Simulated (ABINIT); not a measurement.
# TlBr (Pm-3m): G0W0 in ABINIT against the plane-wave cutoff, part 2 of 2

How does the gap of TlBr (Pm-3m) converge in the plane-wave cutoff?

ABINIT 10.8.3; PBE and many-body steps on it, plane waves. Known limits of the many-body steps: not at the basis limit; exchange with frozen shells missing; no spin-orbit coupling; coarse k mesh.

So far. Step 5 (Empty states on the mesh, 4×4×4 mesh, 161 bands): On this mesh the gap is 1.864 eV. Step 6 (Screening, 4×4×4 mesh, 153 bands, screening to 195.9 eV): Local fields lower ε∞ by 15 %. On a Γ-centred mesh this coarse the value itself is usually too large, while a short band sum pulls it down.

## (8) Screening, 4×4×4 mesh, 153 bands, screening to 195.9 eV

This step: RPA screening on PBE, plane waves, norm-conserving pseudopotentials.

run.abi

```
acell 3*1.0 Angstrom
rprim 
  3.980000000000 0.000000000000 0.000000000000
  0.000000000000 3.980000000000 0.000000000000
  0.000000000000 0.000000000000 3.980000000000
ntypat 2
znucl 81 35
natom 2
typat 1 2
xred 
  0.000000000000 0.000000000000 0.000000000000
  0.500000000000 0.500000000000 0.500000000000
pp_dirpath "pseudos"
pseudos "Tl.upf, Br.upf"
ecut 22
ngkpt 4 4 4
nshiftk 1
shiftk 0 0 0
kptopt 1
chksymbreak 0
istwfk *1
occopt 1
irdwfk 1
optdriver 3
nband 153
ecuteps 7.2
inclvkb 2
awtr 1
symchi 1
indata_prefix "in"
outdata_prefix "out"
tmpdata_prefix "tmp"
```

Run with:

```sh
$ OMP_NUM_THREADS=1 mpirun -n 4 abinit run.abi > log
```

The log of the run:

```text
.Version 10.8.3 of ABINIT. v10.8.2 released Aug 2026.

 Symmetries : space group Pm -3 m (#221); Bravais cP (primitive cubic)
[... echo of the input left out ...]
== DATASET  1 ==================================================================
-   mpi_nproc: 4, omp_nthreads: 1 (-1 if OMP is not activated)

--- !DatasetInfo
iteration_state: {dtset: 1, }
dimensions: {natom: 2, nkpt: 10, mband: 153, nsppol: 1, nspinor: 1, nspden: 1, mpw: 2176, }
cutoff_energies: {ecut:  22.0, pawecutdg:  -1.0, }
electrons: {nelect:   2.00000000E+01, charge:   0.00000000E+00, occopt:   1.00000000E+00, tsmear:   1.00000000E-02, }

 SCREENING: Calculation of the susceptibility and dielectric matrices

 Based on a program developped by R.W. Godby, V. Olevano, G. Onida, and L. Reining.
 Incorporated in ABINIT by V. Olevano, G.-M. Rignanese, and M. Torrent.
.Using double precision arithmetic ; gwpc =  8

[... cell and pseudopotentials left out ...]
--------------------------------------------------------------------------------

 ==== K-mesh for the wavefunctions ====
 Number of points in the irreducible wedge :    10
[... list of points left out ...]
 Together with 48 symmetry operations and time-reversal symmetry
 yields    64 points in the full Brillouin Zone.

 ==== Q-mesh for the screening function ====
 Number of points in the irreducible wedge :    10
[... list of points left out ...]
 Together with 48 symmetry operations and time-reversal symmetry
 yields    64 points in the full Brillouin Zone.

 setmesh: FFT mesh size selected  =    25x   25x   25
          total number of points  =        15625

 vcoul_init : cutoff-mode = AUXILIARY_FUNCTION
 q-points for optical limit:   1
     1)      0.000010    0.000020    0.000030

- screening: taking advantage of time-reversal symmetry
- Maximum band index for partially occupied states nbvw = 10
- Remaining bands to be divided among processors   nbcw = 143
- Number of bands treated by each node ~35

 Number of electrons calculated from density =   20.0000; Expected =   20.0000
 average of density, n =  0.047009
 r_s =    1.7189
 omega_plasma =   20.9145 [eV]

 calculating chi0 at frequencies [eV] :
  1    0.000000E+00    0.000000E+00
  2    0.000000E+00    2.091451E+01

--------------------------------------------------------------------------------
  q-point number  1        q = ( 0.000000, 0.000000, 0.000000) [r.l.u.]
--------------------------------------------------------------------------------
[... chi0 elements left out ...]
 For q-point:  0.000010 0.000020 0.000030
  dielectric constant =   6.5329
  dielectric constant without local fields =   7.7107

  Average fulfillment of the sum rule on Im[epsilon] for q-point    1 :    108.44  [%]
[... wings left out ...]
  q-point number  2        q = ( 0.250000, 0.000000, 0.000000) [r.l.u.]
--------------------------------------------------------------------------------
[... chi0 elements left out ...]
  Average fulfillment of the sum rule on Im[epsilon] for q-point    2 :    135.91  [%]

 [... 8 further q-points ...]
```

Wall time 29 s (4 MPI ranks of AMD EPYC 7R13 (Zen 3), shared host); peak memory 0.89 GiB; 1.9 min of CPU time.

This step gave:

* ε∞ with local fields, on this mesh, along the program's q direction: 6.533
* the same without local fields: 7.711
* plasma frequency: 20.91 eV
* plane waves in the screening matrix: 389

## (9) 22 Ha

The self-energy is evaluated for the states that the input lists, and the levels follow from it, in one-shot runs by the linearised quasiparticle equation.

This step: G0W0 on PBE, plane waves, norm-conserving pseudopotentials.

run.abi: that of step 8 with these lines changed.

```diff
@@ -23,8 +23,17 @@
 irdwfk 1
-optdriver 3
+optdriver 4
 nband 153
+gwcalctyp 0
+ecutsigx 22
+symsigma 1
+nkptgw 2
+kptgw 
+  0.5000000000 0.0000000000 0.0000000000
+  0.0000000000 0.0000000000 0.0000000000
+bdgw 
+  8 13
+  8 12
 ecuteps 7.2
-inclvkb 2
-awtr 1
-symchi 1
+irdscr 1
+ppmodel 1
 indata_prefix "in"
```

The log of the run:

```text
.Version 10.8.3 of ABINIT. v10.8.2 released Aug 2026.

 Symmetries : space group Pm -3 m (#221); Bravais cP (primitive cubic)
[... echo of the input left out ...]
== DATASET  1 ==================================================================
-   mpi_nproc: 4, omp_nthreads: 1 (-1 if OMP is not activated)

--- !DatasetInfo
iteration_state: {dtset: 1, }
dimensions: {natom: 2, nkpt: 10, mband: 153, nsppol: 1, nspinor: 1, nspden: 1, mpw: 2176, }
cutoff_energies: {ecut:  22.0, pawecutdg:  -1.0, }
electrons: {nelect:   2.00000000E+01, charge:   0.00000000E+00, occopt:   1.00000000E+00, tsmear:   1.00000000E-02, }

 SIGMA: Calculation of the GW corrections

 Based on a program developped by R.W. Godby, V. Olevano, G. Onida, and L. Reining.
 Incorporated in ABINIT by V. Olevano, G.-M. Rignanese, and M. Torrent.
.Using double precision arithmetic ; gwpc =  8

[... cell and pseudopotentials left out ...]
--------------------------------------------------------------------------------

 ==== K-mesh for the wavefunctions ====
 Number of points in the irreducible wedge :    10
[... list of points left out ...]
 Together with 48 symmetry operations and time-reversal symmetry
 yields    64 points in the full Brillouin Zone.

 ==== Q-mesh for screening function ====
 Number of points in the irreducible wedge :    10
[... list of points left out ...]
 Together with 48 symmetry operations and time-reversal symmetry
 yields    64 points in the full Brillouin Zone.

 vcoul_init : cutoff-mode = AUXILIARY_FUNCTION
 q-points for optical limit:   1
     1)      0.000010    0.000020    0.000030
 setmesh: FFT mesh size selected  =    32x   32x   32
          total number of points  =        32768

 Number of electrons calculated from density =   20.0000; Expected =   20.0000
[...]
number of omega for Sigma on real axis              0
 max omega for Sigma on real axis  [eV]           0.00
 zcut for avoiding poles [eV]                     0.10

 EPSILON^-1 parameters (SCR file):
 dimension of the eps^-1 matrix on file            389
 dimension of the eps^-1 matrix used               389
 number of plane-waves for wavefunctions          2103
 number of bands                                   153
 number of q-points in IBZ                          10
 number of frequencies                               2
 number of real frequencies                          1
 number of imag frequencies                          1

 matrix elements of self-energy operator (all in [eV])

 Perturbative Calculation

--- !SelfEnergy_ee
iteration_state: {dtset: 1, }
kpoint     : [   0.500,    0.000,    0.000, ]
spin       : 1
KS_gap     :    1.861
QP_gap     :    2.826
Delta_QP_KS:    0.966
data: !SigmaeeData |
     Band     E0 <VxcDFT>   SigX SigC(E0)      Z dSigC/dE  Sig(E)    E-E0       E
        8   1.392 -13.039 -16.516   2.371   0.782  -0.279 -13.904  -0.865   0.527
        9   1.392 -13.039 -16.516   2.371   0.782  -0.279 -13.904  -0.865   0.527
       10   2.193 -13.337 -15.805   1.255   0.794  -0.259 -14.300  -0.964   1.230
[...]
--- !SelfEnergy_ee
iteration_state: {dtset: 1, }
kpoint     : [   0.000,    0.000,    0.000, ]
spin       : 1
KS_gap     :    8.319
QP_gap     :    9.668
Delta_QP_KS:    1.348
data: !SigmaeeData |
     Band     E0 <VxcDFT>   SigX SigC(E0)      Z dSigC/dE  Sig(E)    E-E0       E
[...]
11   9.213  -8.095  -3.647  -3.993   0.818  -0.222  -7.723   0.373   9.586
       12   9.213  -8.095  -3.647  -3.993   0.818  -0.222  -7.723   0.373   9.586

== END DATASET(S) ==============================================================
================================================================================

 -outvars: echo values of variables after computation  --------
           etotal      0.0000000000E+00
            nband         153
             nkpt          10
          spgroup         221
 [... the other variables as echoed above ...]

 Calculation completed.
```

The job ended after 39 s (4 MPI ranks; peak memory 1.1 GiB; 2.6 min of CPU time).

This step gave:

```
G0W0 gap on the points computed              : 2.826 eV
starting gap on the mesh                     : 1.861 eV
k of the valence top                         : 0.5, 0, 0
k of the conduction bottom                   : 0.5, 0, 0
Z at the valence top                         : 0.794
Z at the conduction bottom                   : 0.822
least direct G0W0 gap on the computed points : 2.826 eV
```

The gap on the mesh goes from 1.86 eV to 2.83 eV, a correction of +0.97 eV.

## (10) Screening, 4×4×4 mesh, 153 bands, screening to 195.9 eV

This step: RPA screening on PBE, plane waves, norm-conserving pseudopotentials.

run.abi: that of step 9 with these lines changed.

```diff
@@ -14,3 +14,3 @@
 pseudos "Tl.upf, Br.upf"
-ecut 22
+ecut 27
 ngkpt 4 4 4
@@ -23,17 +23,8 @@
 irdwfk 1
-optdriver 4
+optdriver 3
 nband 153
-gwcalctyp 0
-ecutsigx 22
-symsigma 1
-nkptgw 2
-kptgw 
-  0.5000000000 0.0000000000 0.0000000000
-  0.0000000000 0.0000000000 0.0000000000
-bdgw 
-  8 13
-  8 12
 ecuteps 7.2
-irdscr 1
-ppmodel 1
+inclvkb 2
+awtr 1
+symchi 1
 indata_prefix "in"
```

The log of the run:

```text
.Version 10.8.3 of ABINIT. v10.8.2 released Aug 2026.

 Symmetries : space group Pm -3 m (#221); Bravais cP (primitive cubic)
[... echo of the input left out ...]
== DATASET  1 ==================================================================
-   mpi_nproc: 4, omp_nthreads: 1 (-1 if OMP is not activated)

--- !DatasetInfo
iteration_state: {dtset: 1, }
dimensions: {natom: 2, nkpt: 10, mband: 153, nsppol: 1, nspinor: 1, nspden: 1, mpw: 2897, }
cutoff_energies: {ecut:  27.0, pawecutdg:  -1.0, }
[...]
--------------------------------------------------------------------------------
[... chi0 elements left out ...]
 For q-point:  0.000010 0.000020 0.000030
  dielectric constant =   6.5279
  dielectric constant without local fields =   7.7052

  Average fulfillment of the sum rule on Im[epsilon] for q-point    1 :    108.42  [%]
[... wings left out ...]
  q-point number  2        q = ( 0.250000, 0.000000, 0.000000) [r.l.u.]
--------------------------------------------------------------------------------
[... chi0 elements left out ...]
  Average fulfillment of the sum rule on Im[epsilon] for q-point    2 :    135.88  [%]

 [... 8 further q-points ...]
```

It took 40 s on 4 MPI ranks; peak memory 1 GiB.

Numbers from this step:

```yaml
eps_infinity_with_local_fields_on_this_mesh_along_the_program_s_q_direction: 6.528
the_same_without_local_fields: 7.705
plasma_frequency: 20.91 eV
plane_waves_in_the_screening_matrix: 389
```

## (11) 27 Ha

This step: G0W0 on PBE, plane waves, norm-conserving pseudopotentials.

run.abi: that of step 10 with these lines changed.

```diff
@@ -23,8 +23,17 @@
 irdwfk 1
-optdriver 3
+optdriver 4
 nband 153
+gwcalctyp 0
+ecutsigx 27
+symsigma 1
+nkptgw 2
+kptgw 
+  0.5000000000 0.0000000000 0.0000000000
+  0.0000000000 0.0000000000 0.0000000000
+bdgw 
+  8 13
+  8 12
 ecuteps 7.2
-inclvkb 2
-awtr 1
-symchi 1
+irdscr 1
+ppmodel 1
 indata_prefix "in"
```

The log of the run:

```text
.Version 10.8.3 of ABINIT. v10.8.2 released Aug 2026.

 Symmetries : space group Pm -3 m (#221); Bravais cP (primitive cubic)
[... echo of the input left out ...]
== DATASET  1 ==================================================================
-   mpi_nproc: 4, omp_nthreads: 1 (-1 if OMP is not activated)

--- !DatasetInfo
iteration_state: {dtset: 1, }
dimensions: {natom: 2, nkpt: 10, mband: 153, nsppol: 1, nspinor: 1, nspden: 1, mpw: 2897, }
cutoff_energies: {ecut:  27.0, pawecutdg:  -1.0, }
[...]
Band     E0 <VxcDFT>   SigX SigC(E0)      Z dSigC/dE  Sig(E)    E-E0       E
[...]
11   9.211  -8.096  -3.650  -3.992   0.818  -0.222  -7.725   0.371   9.582
       12   9.211  -8.096  -3.650  -3.992   0.818  -0.222  -7.725   0.371   9.582

== END DATASET(S) ==============================================================
================================================================================

 -outvars: echo values of variables after computation  --------
           etotal      0.0000000000E+00
            nband         153
             nkpt          10
          spgroup         221
 [... the other variables as echoed above ...]

 Calculation completed.
```

It took 40 s on 4 MPI ranks; peak memory 1.3 GiB; 2.6 min of CPU time.

This step gave:

```yaml
g0w0_gap_on_the_points_computed: 2.83 eV
starting_gap_on_the_mesh: 1.863 eV
k_of_the_valence_top: 0.5, 0, 0
k_of_the_conduction_bottom: 0.5, 0, 0
least_direct_g0w0_gap_on_the_computed_points: 2.83 eV
```

Against the run before, the gap moves by +0.004 eV.

## (12) Screening, 4×4×4 mesh, 153 bands, screening to 195.9 eV

This step: RPA screening on PBE, plane waves, norm-conserving pseudopotentials.

run.abi: that of step 11 with these lines changed.

```diff
@@ -14,3 +14,3 @@
 pseudos "Tl.upf, Br.upf"
-ecut 27
+ecut 34
 ngkpt 4 4 4
@@ -23,17 +23,8 @@
 irdwfk 1
-optdriver 4
+optdriver 3
 nband 153
-gwcalctyp 0
-ecutsigx 27
-symsigma 1
-nkptgw 2
-kptgw 
-  0.5000000000 0.0000000000 0.0000000000
-  0.0000000000 0.0000000000 0.0000000000
-bdgw 
-  8 13
-  8 12
 ecuteps 7.2
-irdscr 1
-ppmodel 1
+inclvkb 2
+awtr 1
+symchi 1
 indata_prefix "in"
```

The log of the run:

```text
.Version 10.8.3 of ABINIT. v10.8.2 released Aug 2026.

 Symmetries : space group Pm -3 m (#221); Bravais cP (primitive cubic)
[... echo of the input left out ...]
== DATASET  1 ==================================================================
-   mpi_nproc: 4, omp_nthreads: 1 (-1 if OMP is not activated)

--- !DatasetInfo
iteration_state: {dtset: 1, }
dimensions: {natom: 2, nkpt: 10, mband: 153, nsppol: 1, nspinor: 1, nspden: 1, mpw: 4068, }
cutoff_energies: {ecut:  34.0, pawecutdg:  -1.0, }
[...]
--------------------------------------------------------------------------------
[... chi0 elements left out ...]
 For q-point:  0.000010 0.000020 0.000030
  dielectric constant =   6.5267
  dielectric constant without local fields =   7.7039

  Average fulfillment of the sum rule on Im[epsilon] for q-point    1 :    108.42  [%]
[... wings left out ...]
  q-point number  2        q = ( 0.250000, 0.000000, 0.000000) [r.l.u.]
--------------------------------------------------------------------------------
[... chi0 elements left out ...]
  Average fulfillment of the sum rule on Im[epsilon] for q-point    2 :    135.88  [%]

 [... 8 further q-points ...]
```

Wall time 44 s (4 MPI ranks); peak memory 1.3 GiB.

Numbers from this step:

| Quantity | Value |
| --- | --- |
| ε∞ with local fields, on this mesh, along the program's q direction | 6.527 |
| the same without local fields | 7.704 |
| plasma frequency | 20.91 eV |
| plane waves in the screening matrix | 389 |

## (13) 34 Ha

This step: G0W0 on PBE, plane waves, norm-conserving pseudopotentials.

run.abi: that of step 12 with these lines changed.

```diff
@@ -23,8 +23,17 @@
 irdwfk 1
-optdriver 3
+optdriver 4
 nband 153
+gwcalctyp 0
+ecutsigx 34
+symsigma 1
+nkptgw 2
+kptgw 
+  0.5000000000 0.0000000000 0.0000000000
+  0.0000000000 0.0000000000 0.0000000000
+bdgw 
+  8 13
+  8 12
 ecuteps 7.2
-inclvkb 2
-awtr 1
-symchi 1
+irdscr 1
+ppmodel 1
 indata_prefix "in"
```

The log of the run:

```text
.Version 10.8.3 of ABINIT. v10.8.2 released Aug 2026.

 Symmetries : space group Pm -3 m (#221); Bravais cP (primitive cubic)
[... echo of the input left out ...]
== DATASET  1 ==================================================================
-   mpi_nproc: 4, omp_nthreads: 1 (-1 if OMP is not activated)

--- !DatasetInfo
iteration_state: {dtset: 1, }
dimensions: {natom: 2, nkpt: 10, mband: 153, nsppol: 1, nspinor: 1, nspden: 1, mpw: 4068, }
cutoff_energies: {ecut:  34.0, pawecutdg:  -1.0, }
[...]
Band     E0 <VxcDFT>   SigX SigC(E0)      Z dSigC/dE  Sig(E)    E-E0       E
[...]
11   9.211  -8.096  -3.651  -3.992   0.818  -0.222  -7.726   0.370   9.581
       12   9.211  -8.096  -3.651  -3.992   0.818  -0.222  -7.726   0.370   9.581

== END DATASET(S) ==============================================================
================================================================================

 -outvars: echo values of variables after computation  --------
           etotal      0.0000000000E+00
            nband         153
             nkpt          10
          spgroup         221
 [... the other variables as echoed above ...]

 Calculation completed.
```

Wall time 40 s (4 MPI ranks); peak memory 1.5 GiB; 2.7 min of CPU time.

This step gave:

```
G0W0 gap on the points computed              : 2.83 eV
starting gap on the mesh                     : 1.864 eV
k of the valence top                         : 0.5, 0, 0
k of the conduction bottom                   : 0.5, 0, 0
least direct G0W0 gap on the computed points : 2.83 eV
```

Against the run before, the gap moves by +0.000 eV.

## (14) The runs together

Times are wall times on 4 MPI ranks of AMD EPYC 7R13 (Zen 3), shared host, good to a factor of about two. A run's time includes the screening step that it read.

```
  run   mesh  bands  screening cutoff (eV)  DFT gap (eV)  gap on the mesh (eV)  direct (eV)  ε∞ used  time
16 Ha  4×4×4    153                  195.9         1.858                 2.833        2.833     6.55  71 s
22 Ha  4×4×4    153                  195.9         1.861                 2.826        2.826     6.53  68 s
27 Ha  4×4×4    153                  195.9         1.863                 2.830        2.830     6.53  80 s
34 Ha  4×4×4    153                  195.9         1.864                 2.830        2.830     6.53  84 s
```

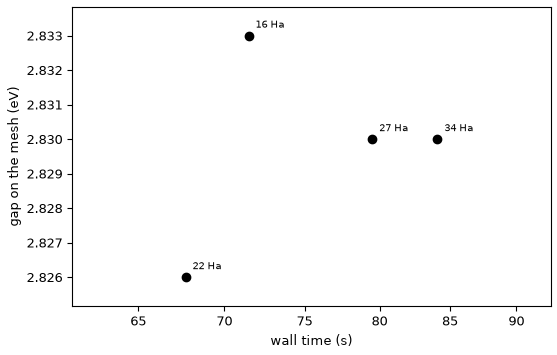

Result against wall time.

## (15) What came out

* 16 Ha: 2.833 eV
* 22 Ha: 2.826 eV
* 27 Ha: 2.830 eV
* 34 Ha: 2.830 eV
* known limits: not at the basis limit; exchange with frozen shells missing; no spin-orbit coupling; coarse k mesh

What this shows: The setting moved: plane-wave cutoff. From 16 Ha to 34 Ha the gap moves by −0.003 eV. It holds to 0.03 eV from 16 Ha on. Bands and screening cutoff are coupled, so a series along one setting does not show full convergence. Bands and cutoff are finite, so the gap is not at the basis limit. The miss can reach some tenths of an eV and take either sign; the mesh is an error of its own. In the G0W0 runs levels were corrected at 2 k points alone, so a gap called «on the mesh» is the least over those, and an edge elsewhere would be missed. The 4×4×4 mesh is coarse for this cell, which bears on the long-range parts of exchange and screening. Where an edge is built on 6p states of lead, bismuth or thallium, scalar-relativistic gaps usually stand too wide, by a few tenths to over one eV. The norm-conserving file of at least one element keeps a d shell over frozen s and p shells of the same row. Exchange with those shells is missing from the self-energy, an error of 0.3 to 0.9 eV in cases checked, whose sign depends on which edge lies on those atoms. The many-body steps are scalar-relativistic: spin-orbit coupling is not in them.

[Paths, hosts, dates, memory and timing lines, banners, echoed tables and standing remarks are left out of the program output.]

[Logs are printed without paths, hosts, clocks, repeated set-up lines and the standing remarks that a program may print on its own settings, such as how far it seeks lower states.]

[Runs of the session that timed out or met a known fault of the program may be left out.]

[Hosts, paths, dates, database ids (printed as entryN), source tags and the programs' standing remarks are cut or masked in the printed files.]

[G0W0 gaps are taken among the corrected bands and points alone; a level outside them can change the order at an edge.]

[Where the unnamed code stands beside ABINIT at settings called matched, ABINIT's density can come from a denser mesh and the files from another edition; pairs whose starting gaps differed by over 0.03 eV were left out, so agreement reads better than it is.]
